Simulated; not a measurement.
**Si: a changed input and its effect**

System: Si (Fd-3m, 2 atoms in the cell).
Method of run 1: DFT LDA, scalar-relativistic, plane waves, PAW, no spin polarisation.

The structure derives from a Materials Project entry. Text and figures count atoms from 1; the logs count them from 0 in places.

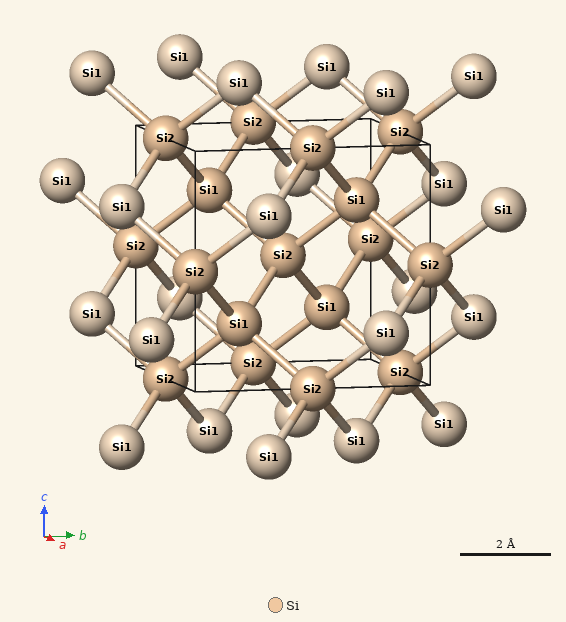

Figure 1. The structure (ball-and-stick view of the cell 4 times as large as that of the calculation, set on its symmetry axes, seen slightly off an axis; neighbours outside the cell are drawn fainter; atoms are numbered from 1 in the order of the input).

### Input file, run 1
```yaml
crystal:
  lattice:
    - [0.0, 2.700971138, 2.700971138]
    - [2.700971138, 0.0, 2.700971138]
    - [2.700971138, 2.700971138, 0.0]
  atoms:
    - { symbol: Si, position: [0.75, 0.75, 0.75] }
    - { symbol: Si, position: [0.5, 0.5, 0.5] }
basis:
  ecutwfc: 420
  xc_grid: 2
kpoints:
  mp_grid: { grid: [12, 12, 12] }
  band_path: { path: [VBM, CBM], npoints: 2 }
hamiltonian:
  xc: lda
scf:
  occupations: { method: gaussian, width: 0.02 }
output:
  forces: true
  stress: true
  eigenvalues: true
```

Launched with:
```bash
dft run input.yaml --threads 4 --pin off --max-ram 8192MiB --backend cpu --events-out ev --progress --plain --runs-dir out
```

Hardware: 4 threads of Intel Xeon @ 2.10GHz (Emerald Rapids), 189 GiB of memory available, shared host.

### Output, shortened to warnings, some set-up lines, iterations and results (run 1)
```
Basis set: ecut = 420 eV, 749 PW (Γ), exchange–correlation on 54×54×54 points (8 copies of the dense FFT grid, shifted against one another)
Symmetry: 48 space group operations
k-points: 72 of 1728
Initial density: superposition of atomic densities (neutral atoms: chi_scale 0, normalization atom), corrected by the library's trained network
[...]
SCF iter   1: F=—  HF=-1217.297308 eV  |F-HF|=—  |Δ(HF+E_count)|=         —  Δρ=4.22e-3  dr2=4.14e-3  ethr=1.77e-3  ⟨swp⟩=6.2  Hψ=5259  notcnv=0
SCF iter   2: F=—  HF=-1217.296729 eV  |F-HF|=—  |Δ(HF+E_count)|=   5.79e-4  Δρ=1.95e-3  dr2=8.67e-4  ethr=5.18e-5  ⟨swp⟩=2.3  Hψ=1378  notcnv=0
SCF iter   3: F=—  HF=-1217.296562 eV  |F-HF|=—  |Δ(HF+E_count)|=   1.67e-4  Δρ=8.93e-5  dr2=2.70e-6  ethr=1.08e-5  ⟨swp⟩=1.4  Hψ=662  notcnv=0
SCF iter   4: F=—  HF=-1217.296563 eV  |F-HF|=—  |Δ(HF+E_count)|=   9.20e-7  Δρ=2.55e-5  dr2=2.65e-7  ethr=3.37e-8  ⟨swp⟩=2.2  Hψ=863  notcnv=0
SCF iter   5: F=-1217.296563 eV  HF=-1217.296563 eV  |F-HF|=6.68e-9  |Δ(HF+E_count)|=   9.11e-8  Δρ=7.39e-6  dr2=1.58e-8  ethr=3.32e-9  ⟨swp⟩=2.0  Hψ=864  notcnv=0
SCF iter   6: F=-1217.296563 eV  HF=-1217.296563 eV  |F-HF|=1.14e-12  |Δ(HF+E_count)|=   4.63e-9  Δρ=2.29e-7  dr2=1.09e-11  ethr=1.98e-10  ⟨swp⟩=2.0  Hψ=1947  notcnv=0
SCF 1 converged in 6 iterations: F = -1217.296563 eV  dr2 = 1.09e-11
NSCF: frozen V_eff on 16 k-points
NSCF: frozen V_eff on 16 k-points
NSCF: frozen V_eff on 16 k-points
NSCF: frozen V_eff on 13 k-points
NSCF: frozen V_eff on 3 k-points
NSCF: frozen V_eff on 13 k-points
NSCF: frozen V_eff on 11 k-points
NSCF: frozen V_eff on 7 k-points
NSCF: frozen V_eff on 10 k-points
NSCF: frozen V_eff on 9 k-points
NSCF: frozen V_eff on 2 k-points
NSCF: frozen V_eff on 11 k-points
NSCF: frozen V_eff on 4 k-points
NSCF: frozen V_eff on 6 k-points
NSCF: frozen V_eff on 4 k-points
NSCF: frozen V_eff on 6 k-points
NSCF: frozen V_eff on 4 k-points
NSCF: frozen V_eff on 4 k-points
NSCF: frozen V_eff on 2 k-points
NSCF: frozen V_eff on 3 k-points
SCF converged after 6 iterations
Free energy (F): -1217.296563 eV
Harris-Foulkes:  -1217.296563 eV  (|F-HF|=1.14e-12)
Internal energy: -1217.296563 eV  (E = F + TS)
E sigma→0 (E₀):  -1217.296563 eV
Fermi energy:    6.440234 eV
--- Per-component energies (eV) ---
  E_band       = 8.793739
  E_kinetic    = 81.467316
  E_local      = -55.914076  (includes V_loc(G=0)·N_el)
  E_nonlocal   = 54.268893
  E_hartree    = 14.685997
  E_xc         = -109.860573
  E_vxc        = -94.574970  (∫ρ·V_xc dr)
  E_paw        = -972.364371  (= ΣΔE_a)
  E_vpaw       = -5.825421  (= ΣTr[D̂ρ^β])
  E_aug_tail   = 0.000011  (compensation charges beyond the density's cutoff)
  E_ewald      = -229.748422
  E_core_change = 0.168661  (= ΣΔE_core)
  E_smearing   = -0.000000  (= −TS)
  E_closure    = 0.000000  (closes the sum)
  Σ components = -1217.296563   (vs F -1217.296563, Δ=0.00e0)
--- Forces (eV/Å), atoms counted from 1 ---
  atom   1  Si     0.00000000    -0.00000000     0.00000000
  atom   2  Si     0.00000000    -0.00000000     0.00000000
  max |Σ_I F_I| component: 2.78e-17 eV/Å
--- Stress (GPa, compression-positive) ---
        0.003450      -0.000000      -0.000000
       -0.000000       0.003450       0.000000
        0.000000       0.000000       0.003450
  P = ⅓ Tr σ = 0.0035 GPa (0.035 kbar)
```

The input of run 2 differs as follows (lines with − go, lines with + come):
```diff
-  xc_grid: 2
-  band_path: { path: [VBM, CBM], npoints: 2 }
-  xc: lda
+  xc: pbe
+  mixing: { algorithm: broyden, beta: 0.5 }
```

Predict how the results change.

The total energies belong to different methods, so their difference says nothing on which is more stable or more accurate. The gap on the mesh goes from 0.44 to 0.54 eV. The pressure goes from 0.00 to 3.63 GPa. The functional changes from LDA to PBE. The SCF takes 5 iterations against 6. On the same kind of shared host run 2 took about 0.5 times as long.

### Output, shortened to warnings, some set-up lines, iterations and results (run 2)
```
Basis set: ecut = 420 eV, 749 PW (Γ), exchange–correlation on 54×54×54 points (8 copies of the dense FFT grid, shifted against one another)
Symmetry: 48 space group operations
k-points: 72 of 1728
Initial density: superposition of atomic densities (neutral atoms: chi_scale 0, normalization atom), corrected by the library's trained network
[...]
SCF iter   1: F=—  HF=-1271.603208 eV  |F-HF|=—  |Δ(HF+E_count)|=         —  Δρ=1.07e-3  dr2=2.24e-4  ethr=1.77e-3  ⟨swp⟩=6.2  Hψ=5251  notcnv=0
SCF iter   2: F=—  HF=-1271.603591 eV  |F-HF|=—  |Δ(HF+E_count)|=   3.84e-4  Δρ=4.56e-4  dr2=4.08e-5  ethr=2.80e-6  ⟨swp⟩=2.2  Hψ=1513  notcnv=0  κ⁻¹=1.0e0(r=1)
SCF iter   3: F=—  HF=-1271.603635 eV  |F-HF|=—  |Δ(HF+E_count)|=   4.36e-5  Δρ=9.55e-5  dr2=1.68e-6  ethr=5.11e-7  ⟨swp⟩=2.1  Hψ=869  notcnv=0  κ⁻¹=6.1e-2(r=2)
SCF iter   4: F=—  HF=-1271.603638 eV  |F-HF|=—  |Δ(HF+E_count)|=   2.68e-6  Δρ=2.35e-5  dr2=1.49e-7  ethr=2.10e-8  ⟨swp⟩=2.2  Hψ=877  notcnv=0  κ⁻¹=6.5e-4(r=3)
SCF iter   5: F=-1271.603638 eV  HF=-1271.603638 eV  |F-HF|=1.28e-10  |Δ(HF+E_count)|=   1.86e-7  Δρ=2.80e-6  dr2=2.32e-9  ethr=1.25e-9  ⟨swp⟩=5.0  Hψ=3007  notcnv=0
SCF 1 converged in 5 iterations: F = -1271.603638 eV  dr2 = 2.32e-9
SCF converged after 5 iterations
Stability not checked: this state was not tested for a lower state beside it, because the mixer in use, unlike msr1, does not test its closes by its own steps (another_mixer; see scf.mixing.algorithm and scf.lower_state_search)
Free energy (F): -1271.603638 eV
Harris-Foulkes:  -1271.603638 eV  (|F-HF|=1.28e-10)
Internal energy: -1271.603638 eV  (E = F + TS)
E sigma→0 (E₀):  -1271.603638 eV
Fermi energy:    6.668581 eV
--- Per-component energies (eV) ---
  E_band       = 10.299587
  E_kinetic    = 81.379485
  E_local      = -53.852854  (includes V_loc(G=0)·N_el)
  E_nonlocal   = 52.243669
  E_hartree    = 14.722589
  E_xc         = -110.673952
  E_vxc        = -93.875650  (∫ρ·V_xc dr)
  E_paw        = -1025.674166  (= ΣΔE_a)
  E_vpaw       = -5.040002  (= ΣTr[D̂ρ^β])
  E_aug_tail   = 0.000012  (compensation charges beyond the density's cutoff)
  E_ewald      = -229.748422
  E_smearing   = -0.000000  (= −TS)
  E_closure    = -0.000000  (closes the sum)
  Σ components = -1271.603638   (vs F -1271.603638, Δ=0.00e0)
--- Forces (eV/Å), atoms counted from 1 ---
  atom   1  Si    -0.00000000     0.00000000    -0.00000000
  atom   2  Si    -0.00000000    -0.00000000     0.00000000
  max |Σ_I F_I| component: 2.78e-17 eV/Å
--- Stress (GPa, compression-positive) ---
        3.626784      -0.000000      -0.000000
       -0.000000       3.626784       0.000000
        0.000000      -0.000000       3.626784
  P = ⅓ Tr σ = 3.6268 GPa (36.268 kbar)
```

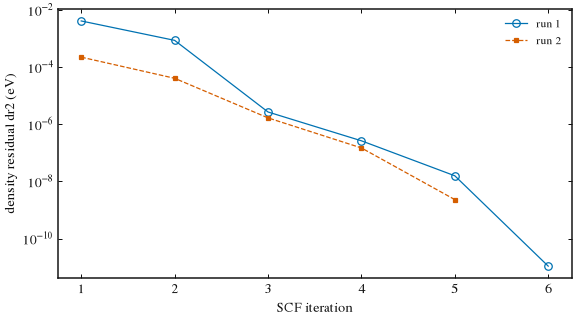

Figure 2. Convergence of the two runs: density residual dr2 against the SCF iteration. Run 1 takes 6 iterations in all, and run 2 takes 5.

### The two runs side by side

```tsv
quantity	run 1	run 2
outcome	converged	converged
free energy per atom (eV)	−608.6483	−635.8018
gap on the mesh (eV)	0.44	0.54
pressure (GPa)	0.00	3.63
largest force (eV/Å)	0.000	0.000
SCF iterations	6	5
irreducible k-points	72	72
plane waves at Γ	749	749
wall time (shared host)	6.1 s	3.1 s
```
